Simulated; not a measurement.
# Formation energy of V_F in NaAsF₆

An F vacancy (V_F) in NaAsF₆ (R3̄), in a supercell of 64 atoms, by PBEsol. Formation energies are given with chemical potentials of the pure elements. For F this is the F-rich limit, where the defect costs the most; other conditions shift all charge states alike. Each straight piece belongs to one charge state, whose charge is the slope; dots mark the transition levels.

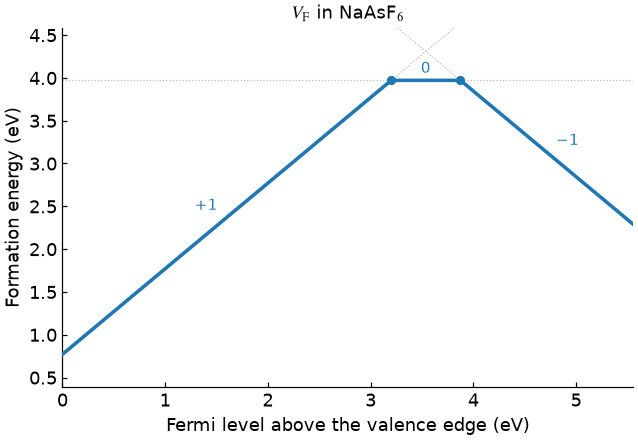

From the valence edge to the conduction edge the lowest charge state goes +1 → 0 → −1. The transition levels are ε(+1/0) = 3.20 eV and ε(0/−1) = 3.87 eV, counted from the valence edge.

| charge state | formation energy at the valence edge (eV) | at the conduction edge (eV) |
| --- | --- | --- |
| +1 | 0.77 | 6.33 |
| 0 | 3.97 | 3.97 |
| −1 | 7.85 | 2.29 |

Charge states from +1 to −1 were run. The corrections for finite cell size reach 0.46 eV. The gap of 5.56 eV is that of PBEsol, which is as a rule too small; with a hybrid functional levels can move by an eV or more too. Whether NaAsF₆ takes this structure at room conditions isn't tested here.

Values given without a source come from calculations.

Wall times in the study that this comes from, which may hold more runs than are used here, all on 4 threads of Arm Neoverse V2, shared host:

| run | level | formula | atoms | charge | k-mesh | cutoff | runs | wall time |
| --- | --- | --- | --- | --- | --- | --- | --- | --- |
| relaxation of atoms | PBEsol | Na8As8F47 | 63 | -1 | 1×1×1 | 420 eV | 1 | 3.9 min |
| relaxation of atoms | PBEsol, spin-polarised | Na8As8F47 | 63 | 0 | 1×1×1 | 420 eV | 1 | 3.6 min |
| relaxation of atoms | PBEsol | Na8As8F47 | 63 | +1 | 1×1×1 | 420 eV | 1 | 4.6 min |
| relaxation of atoms and bands | PBEsol | NaAsF6 | 8 | 0 | 2×2×2 | 420 eV | 1 | 7.4 s |
| SCF, from a saved state | PBEsol | Na8As8F47 | 63 | -1 | 2×2×2 | 420 eV | 1 | 92 s |
| SCF, from a saved state | PBEsol, spin-polarised | Na8As8F47 | 63 | 0 | 2×2×2 | 420 eV | 2 | 3.8 to 4.4 min each |
| SCF and fields at the nuclei, from a saved state | PBEsol, spin-polarised | Na8As8F47 | 63 | 0 | 2×2×2 | 420 eV | 1 | 2.7 min |
| SCF, from a saved state | PBEsol | Na8As8F47 | 63 | +1 | 2×2×2 | 420 eV | 1 | 75 s |
| SCF and bands | PBEsol | NaAsF6 | 8 | 0 | 4×4×4 | 420 eV | 1 | 7.5 s |
| place-levels (post-processing) | PBEsol | Na8As8F47 | 63 | 0 | – | – | 1 | 0.27 s |

Each time is that of one step. Some steps read the files of earlier runs, which need not all be listed here.
